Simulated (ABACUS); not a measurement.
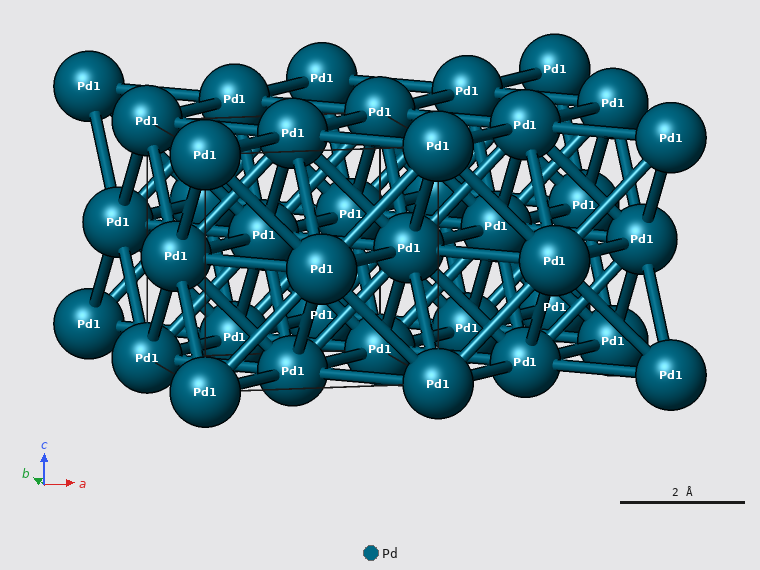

Figure 1. The structure as given in the input (ball-and-stick view of the cell 4 times as large as that of the calculation, set on its symmetry axes, repeated 2 × 2 × 1, seen slightly off an axis; atoms are numbered from 1 in the order of the input).

Band-structure run of Pd

The run: band-structure run of Pd (1 atom in the cell). Method and program: Kohn-Sham DFT of a periodic cell, SCAN, SG15 ONCV 1.2 PBE, no spin polarisation (ABACUS 3.10.1).

The structure derives from an entry of the Crystallography Open Database. It belongs to a series of runs on one base structure; here: bands on the converged density.

**Input**
```
INPUT_PARAMETERS
suffix              Pd
calculation         nscf
basis_type          lcao
pseudo_dir          ./
orbital_dir         ./
symmetry            -1
dft_functional      scan
ecutwfc             100.0
pseudo_rcut         10
nspin               1
nbands              19
ks_solver           genelpa
smearing_method     fd
smearing_sigma      0.00367493
scf_thr             1e-07
scf_nmax            100
mixing_type         broyden
mixing_beta         0.7
mixing_tau          1
init_chg            file
out_band            1
```

**File STRU**
```
ATOMIC_SPECIES
Pd 106.4200 Pd_ONCV_PBE-1.2.upf

NUMERICAL_ORBITAL
Pd_confined-atom_7au_2s2p2d1f.orb

LATTICE_CONSTANT
1.8897261246

LATTICE_VECTORS
0.0000000000 1.9465000000 1.9465000000
1.9465000000 0.0000000000 1.9465000000
1.9465000000 1.9465000000 0.0000000000

ATOMIC_POSITIONS
Direct

Pd
0.0
1
0.0000000000 0.0000000000 0.0000000000 1 1 1
```

**File KPT**
```
K_POINTS
12
Line
0.00000000 0.00000000 0.00000000 10 // G
0.50000000 0.00000000 0.50000000 10 // X
0.50000000 0.25000000 0.75000000 10 // W
0.37500000 0.37500000 0.75000000 10 // K
0.00000000 0.00000000 0.00000000 10 // G
0.50000000 0.50000000 0.50000000 10 // L
0.62500000 0.25000000 0.62500000 10 // U
0.50000000 0.25000000 0.75000000 10 // W
0.50000000 0.50000000 0.50000000 10 // L
0.37500000 0.37500000 0.75000000 1 // K
0.62500000 0.25000000 0.62500000 10 // U
0.50000000 0.00000000 0.50000000 1 // X
```

Hardware: 4 threads of Intel Xeon (Sapphire Rapids), 16 GiB of memory available, shared host.

Command:
```bash
OMP_NUM_THREADS=1 mpirun -np 4 abacus > log
```

**What the program printed**
```
ABACUS v3.10.1

               Atomic-orbital Based Ab-initio Computation at UStc

 ------------------------------------------------------------------------------------

 READING GENERAL INFORMATION
                           global_out_dir = OUT.Pd/
                           global_in_card = INPUT
                               pseudo_dir = ./
                              orbital_dir = ./
                                    DSIZE = 4
                                    GSIZE = 1

 READING UNITCELL INFORMATION
                                    ntype = 1
                  lattice constant (Bohr) = 1.88973
              lattice constant (Angstrom) = 1

 READING ATOM TYPE 1
                               atom label = Pd
                      L=0, number of zeta = 2
                      L=1, number of zeta = 2
                      L=2, number of zeta = 2
                      L=3, number of zeta = 1
             number of atom for this type = 1

                        TOTAL ATOM NUMBER = 1
DIRECT COORDINATES
    atom                   x                   y                   z     mag                  vx                  vy                  vz
taud_Pd1            0.0000000000        0.0000000000        0.0000000000  0.0000        0.0000000000        0.0000000000        0.0000000000

                          Volume (Bohr^3) = 99.5382
                             Volume (A^3) = 14.75

 Lattice vectors: (Cartesian coordinate: in unit of a_0)
                   +0             +1.9465             +1.9465
              +1.9465                  +0             +1.9465
              +1.9465             +1.9465                  +0
 Reciprocal vectors: (Cartesian coordinate: in unit of 2 pi/a_0)
            -0.256871           +0.256871           +0.256871
            +0.256871           -0.256871           +0.256871
            +0.256871           +0.256871           -0.256871
 The esolver type has been set to : ksdft_lcao

                PAO radial cut off (Bohr) = 10

 Read in pseudopotential file is Pd_ONCV_PBE-1.2.upf
                     pseudopotential type = NC
          exchange-correlation functional = PBE
                 nonlocal core correction = 0
                        valence electrons = 18
                                     lmax = 2
                           number of zeta = 0
                     number of projectors = 6
                           L of projector = 0
                           L of projector = 0
                           L of projector = 1
                           L of projector = 1
                           L of projector = 2
                           L of projector = 2
 XC functional updated to : scan
          exchange-correlation functional = SCAN
     initial pseudo atomic orbital number = 0

 SETUP THE ELECTRONS NUMBER
            electron number of element Pd = 18
      total electron number of element Pd = 18
            AUTOSET number of electrons:  = 18
                           occupied bands = 9
                                   NLOCAL = 25
                                   NBANDS = 19
                                   NBANDS = 19
                                   NLOCAL = 25

%%%%%%%%%%%%%%%%%%%%%%%%%%%%%%%%%%%%%%%%%%%%%%%%%%%%%%%%%%%%%%%%%%%%%%%%%%%%%%%%%%%%%%%%%%%%%%%%%%%%%%%%%%
 Warning: the number of valence electrons in pseudopotential > 10 for Pd: [Kr] 4d10
 Pseudopotentials with additional electrons can yield (more) accurate outcomes, but may be less efficient.
 If you're confident that your chosen pseudopotential is appropriate, you can safely ignore this warning.
%%%%%%%%%%%%%%%%%%%%%%%%%%%%%%%%%%%%%%%%%%%%%%%%%%%%%%%%%%%%%%%%%%%%%%%%%%%%%%%%%%%%%%%%%%%%%%%%%%%%%%%%%%

 SETUP THE PLANE WAVE BASIS
 energy cutoff for charge/potential (unit:Ry) = 400
            fft grid for charge/potential = [ 36, 36, 36 ]
                        fft grid division = [ 3, 3, 3 ]
        big fft grid for charge/potential = [ 12, 12, 12 ]
                                     nbxx = 432
                                     nrxx = 11664

 SETUP PLANE WAVES FOR CHARGE/POTENTIAL
                    number of plane waves = 13539
                         number of sticks = 745

 PARALLEL PW FOR CHARGE/POTENTIAL
     PROC   COLUMNS(POT)             PW
        1            186           3384
        2            187           3388
        3            186           3384
        4            186           3383
 --------------- sum -------------------
        4            745          13539
                            number of |g| = 184
                                  max |g| = 36.1586
                                  min |g| = 0.197949

----------- Double Check Mixing Parameters Begin ------------
mixing_type: broyden
mixing_beta: 0.7
mixing_gg0: 1
mixing_gg0_min: 0.1
mixing_ndim: 8
----------- Double Check Mixing Parameters End ------------

 SETUP K-POINTS
                                    nspin = 1
                                   nkstot = 102
K-POINTS DIRECT COORDINATES
 KPOINTS    DIRECT_X    DIRECT_Y    DIRECT_Z  WEIGHT
       1  0.00000000  0.00000000  0.00000000  1.0000
       2  0.05000000  0.00000000  0.05000000  1.0000
       3  0.10000000  0.00000000  0.10000000  1.0000
       4  0.15000000  0.00000000  0.15000000  1.0000
       5  0.20000000  0.00000000  0.20000000  1.0000
       6  0.25000000  0.00000000  0.25000000  1.0000
       7  0.30000000  0.00000000  0.30000000  1.0000
       8  0.35000000  0.00000000  0.35000000  1.0000
       9  0.40000000  0.00000000  0.40000000  1.0000
      10  0.45000000  0.00000000  0.45000000  1.0000
      11  0.50000000  0.00000000  0.50000000  1.0000
      12  0.50000000  0.02500000  0.52500000  1.0000
      13  0.50000000  0.05000000  0.55000000  1.0000
      14  0.50000000  0.07500000  0.57500000  1.0000
      15  0.50000000  0.10000000  0.60000000  1.0000
      16  0.50000000  0.12500000  0.62500000  1.0000
      17  0.50000000  0.15000000  0.65000000  1.0000
      18  0.50000000  0.17500000  0.67500000  1.0000
      19  0.50000000  0.20000000  0.70000000  1.0000
      20  0.50000000  0.22500000  0.72500000  1.0000
      21  0.50000000  0.25000000  0.75000000  1.0000
      22  0.48750000  0.26250000  0.75000000  1.0000
      23  0.47500000  0.27500000  0.75000000  1.0000
      24  0.46250000  0.28750000  0.75000000  1.0000
      25  0.45000000  0.30000000  0.75000000  1.0000
      26  0.43750000  0.31250000  0.75000000  1.0000
      27  0.42500000  0.32500000  0.75000000  1.0000
      28  0.41250000  0.33750000  0.75000000  1.0000
      29  0.40000000  0.35000000  0.75000000  1.0000
      30  0.38750000  0.36250000  0.75000000  1.0000
[... 72 further k points ...]

           k-point number in this process = 102
       minimum distributed K point number = 102

[... K-POINTS CARTESIAN COORDINATES: 102 rows ...]

[... K-POINTS DIRECT COORDINATES: 102 rows ...]

 SETUP PLANE WAVES FOR WAVE FUNCTIONS
     energy cutoff for wavefunc (unit:Ry) = 100
              fft grid for wave functions = [ 36, 36, 36 ]
                    number of plane waves = 2229
                         number of sticks = 223

 PARALLEL PW FOR WAVE FUNCTIONS
     PROC   COLUMNS(POT)             PW
        1             55            557
        2             56            556
        3             56            558
        4             56            558
 --------------- sum -------------------
        4            223           2229

 SET NONLOCAL PSEUDOPOTENTIAL PROJECTORS
 max number of nonlocal projetors among all species is 6

 -------------------------------------------
 NONSELF-CONSISTENT
 -------------------------------------------

 SETUP SEARCHING RADIUS FOR PROGRAM TO SEARCH ADJACENT ATOMS
                  longest orb rcut (Bohr) = 7
   longest nonlocal projector rcut (Bohr) = 2.5
                     search radius (Bohr) = 19
              searching radius is (Bohr)) = 19
         searching radius unit is (Bohr)) = 1.89
                         PeriodicBoundary = 1
                        Radius(unit:lat0) = 10.1
                                   glayer = [ 6, 6, 6 ]
                             glayer_minus = [ 5, 5, 5 ]

Find the coordinate range of the input atom(unit:lat0).
                                  min_tau = [ -19.5, -19.5, -19.5 ]
                                  max_tau = [ 19.5, 19.5, 19.5 ]
                                BoxNumber = [ 11, 11, 11 ]

 SETUP EXTENDED REAL SPACE GRID FOR GRID INTEGRATION
                          real space grid = [ 36, 36, 36 ]
                 big cell numbers in grid = [ 12, 12, 12 ]
             meshcell numbers in big cell = [ 3, 3, 3 ]
                        extended fft grid = [ 20, 20, 20 ]
                dimension of extened grid = [ 53, 53, 53 ]
                            UnitCellTotal = 125
              Atom number in sub-FFT-grid = 1
    Local orbitals number in sub-FFT-grid = 25
                                ParaV.nnr = 42081
                                 init_chg = file
 try to read charge from file
 Read in the charge density: OUT.Pd//Pd-CHARGE-DENSITY.restart
 try to read kinetic energy density from file
 Read in the kinetic energy density: OUT.Pd//Pd-TAU-DENSITY.restart

 LCAO ALGORITHM --------------- ION=   1  ELEC=   1--------------------------------
[... levels at 102 k points of this process ...]

 Density error is 0.00000000000
----------------------------------------------------------
     Energy           Rydberg                 eV
----------------------------------------------------------
 E_KohnSham     -253.2477367014      -3445.6122247429
 E_KS(sigma->0) -253.2469575885      -3445.6016243674
 E_Harris       -253.2477367014      -3445.6122247429
 E_band         -10.7277655231       -145.9587379216
 E_one_elec     -76.4034915051       -1039.5228315646
 E_Hartree      49.9700917951        679.8779779961
 E_xc           -24.8887443367       -338.6287390440
 E_Ewald        -201.9240344288      -2747.3174313794
 E_entropy(-TS) -0.0015582259        -0.0212007510
 E_descf        0.0000000000         0.0000000000
 E_exx          0.0000000000         0.0000000000
 E_Fermi        1.5057106599         20.4862445140
----------------------------------------------------------

 charge density convergence is achieved
 final etot is -3445.6122247 eV
 EFERMI = 20.486244514 eV

 STATE ENERGY(eV) AND OCCUPATIONS    NSPIN == 1
 1/102 kpoint (Cartesian) = 0.0000 0.0000 0.0000 (417 pws)
       1       -66.5599      0.0196078
       2       -31.2453      0.0196078
       3       -31.2453      0.0196078
       4       -31.2453      0.0196078
       5        12.7711      0.0196078
       6        17.2431      0.0196078
       7        17.2431      0.0196078
       8        17.2431      0.0196078
       9        18.8622      0.0196078
      10        18.8622      0.0196078
      11        39.0861        0.00000
      12        45.1276        0.00000
      13        45.1276        0.00000
      14        45.1276        0.00000
      15        54.8851        0.00000
      16        54.8851        0.00000
      17        54.8851        0.00000
      18        65.0690        0.00000
      19        65.0690        0.00000

 2/102 kpoint (Cartesian) = 0.0000 0.025687 0.0000 (412 pws)
       1       -66.5580      0.0196078
       2       -31.2557      0.0196078
       3       -31.2493      0.0196078
       4       -31.2493      0.0196078
       5        12.9034      0.0196078
       6        17.1726      0.0196078
       7        17.3010      0.0196078
       8        17.3010      0.0196078
       9        18.7890      0.0196078
      10        18.8895      0.0196078
      11        39.2382        0.00000
      12        44.9445        0.00000
      13        45.1415        0.00000
      14        45.1415        0.00000
      15        54.4039        0.00000
      16        54.4039        0.00000
      17        55.0496        0.00000
      18        63.7056        0.00000
      19        65.6739        0.00000

 3/102 kpoint (Cartesian) = 0.0000 0.051374 0.0000 (420 pws)
       1       -66.5526      0.0196078
       2       -31.2858      0.0196078
       3       -31.2608      0.0196078
       4       -31.2608      0.0196078
       5        13.2924      0.0196078
       6        16.9725      0.0196078
       7        17.4728      0.0196078
       8        17.4728      0.0196078
       9        18.5879      0.0196078
      10        18.9695      0.0196078
      11        39.6702        0.00000
      12        44.3992        0.00000
      13        45.0741        0.00000
      14        45.0741        0.00000
      15        53.4412        0.00000
      16        53.4412        0.00000
      17        55.5508        0.00000
      18        61.7038        0.00000
      19        65.4380        0.00000

 4/102 kpoint (Cartesian) = 0.0000 0.077061 0.0000 (421 pws)
       1       -66.5441      0.0196078
       2       -31.3322      0.0196078
       3       -31.2787      0.0196078
       4       -31.2787      0.0196078
       5        13.9056      0.0196078
       6        16.6738      0.0196078
       7        17.7535      0.0196078
       8        17.7535      0.0196078
       9        18.3244      0.0196078
      10        19.0963      0.0196078
      11        40.3158        0.00000
      12        43.5259        0.00000
      13        44.6211        0.00000
      14        44.6211        0.00000
      15        52.8671        0.00000
      16        52.8671        0.00000
      17        56.4090        0.00000
      18        60.1133        0.00000
      19        63.4369        0.00000

 5/102 kpoint (Cartesian) = 0.0000 0.10275 0.0000 (424 pws)
       1       -66.5336      0.0196078
       2       -31.3901      0.0196078
       3       -31.3013      0.0196078
       4       -31.3013      0.0196078
       5        14.6388      0.0196078
       6        16.3174      0.0196078
       7        18.1327      0.0196078
       8        18.1327      0.0196078
       9        18.1567      0.0196078
      10        19.2598      0.0196078
      11        41.0816        0.00000
      12        42.4146        0.00000
      13        43.5596        0.00000
      14        43.5596        0.00000
      15        53.2454        0.00000
      16        53.2454        0.00000
      17        57.6434        0.00000
      18        59.1097        0.00000
      19        61.3680        0.00000

 6/102 kpoint (Cartesian) = 0.0000 0.12844 0.0000 (422 pws)
       1       -66.5219      0.0196078
       2       -31.4533      0.0196078
       3       -31.3263      0.0196078
       4       -31.3263      0.0196078
       5        15.1991      0.0196078
       6        15.9451      0.0196078
       7        18.4524      0.0196078
       8        18.5929      0.0196078
       9        18.5929      0.0196078
      10        19.4461      0.0196078
      11        41.1759        0.00000
      12        41.8686        0.00000
      13        42.0693        0.00000
      14        42.0693        0.00000
      15        54.5664        0.00000
      16        54.5664        0.00000
      17        58.3466        0.00000
      18        59.2472        0.00000
      19        59.4392        0.00000

[... levels at 96 further k points ...]

 --------------------------------------------
 !FINAL_ETOT_IS -3445.612224742878 eV
 --------------------------------------------

 Output bands in file: OUT.Pd/BANDS_1.dat
```

**Standard output**
```
ABACUS v3.10.1

               Atomic-orbital Based Ab-initio Computation at UStc

 dft_functional readin is: scan
 dft_functional in pseudopot file is: PBE
 Please make sure this is what you need

%%%%%%%%%%%%%%%%%%%%%%%%%%%%%%%%%%%%%%%%%%%%%%%%%%%%%%%%%%%%%%%%%%%%%%%%%%%%%%%%%%%%%%%%%%%%%%%%%%%%%%%%%
 Warning: the number of valence electrons in pseudopotential > 10 for Pd: [Kr] 4d10
 Pseudopotentials with additional electrons can yield (more) accurate outcomes, but may be less efficient.
 If you're confident that your chosen pseudopotential is appropriate, you can safely ignore this warning.
%%%%%%%%%%%%%%%%%%%%%%%%%%%%%%%%%%%%%%%%%%%%%%%%%%%%%%%%%%%%%%%%%%%%%%%%%%%%%%%%%%%%%%%%%%%%%%%%%%%%%%%%%

 UNIFORM GRID DIM        : 36 * 36 * 36
 UNIFORM GRID DIM(BIG)   : 12 * 12 * 12
 ---------------------------------------------------------
 ---------------------------------------------------------
 SPIN    KPOINTS         PROCESSORS  THREADS     NBASE
 1       102             4           4           25
 ---------------------------------------------------------
 Use Systematically Improvable Atomic bases
 ---------------------------------------------------------
 ELEMENT ORBITALS        NBASE       NATOM       XC
 Pd      2s2p2d1f-7au    25          1
 ---------------------------------------------------------
 Initial plane wave basis and FFT box
 ---------------------------------------------------------
 -------------------------------------------
 NONSELF-CONSISTENT :
 -------------------------------------------
 START CHARGE      : file
 ITER       ETOT/eV          EDIFF/eV         DRHO         DKIN     TIME/s
 GE1     -3.44561222e+03   0.00000000e+00   0.0000e+00   0.0000e+00   1.14
```

**Key numbers**

| quantity | value |
| --- | --- |
| outcome | converged |
| space group (tolerance 0.01 Å) | Fm-3m (225) |
| electrons treated | 18 |
| Fermi energy of the self-consistent step | 20.201 eV |
| wall time | 1.7 s (CPU time 6 s) |
| peak memory | 0.36 GiB |

**Remarks**

Points of doubt noted for this run: home made orbitals.
